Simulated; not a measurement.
# Be on the Ge site in Ge₃N₄: how the atoms around it move

Be on the Ge site in Ge₃N₄, a crystal with space group P6₃/m: charge state +1, in a supercell of 56 atoms whose total spin moment was set to 3 μB. The atoms were relaxed with PBEsol.

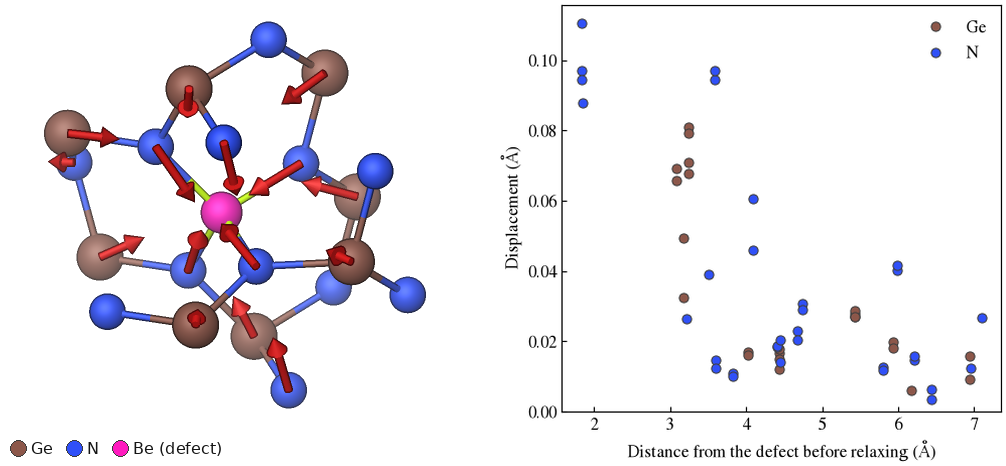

Left: the surroundings of the defect before relaxing, with arrows 14 times as long as the displacements. Right: how far each other atom moves.

The nearest neighbours of the Be atom are four N. Their distance from it shrinks from 1.84 to 1.74 Å on average. The largest displacement of another atom is 0.11 Å; beyond 4.0 Å, half the shortest distance between a defect and its periodic image, no atom moves by more than 0.07 Å.

Cost of the run (relaxation of atoms, PBEsol, spin-polarised, BeGe23N32, 56 atoms, charge +1, k-mesh 1×1×1, cutoff 420 eV): 2.4 min of wall time on 4 threads of Intel Xeon Platinum 8375C at 2.90GHz (Ice Lake), shared host.
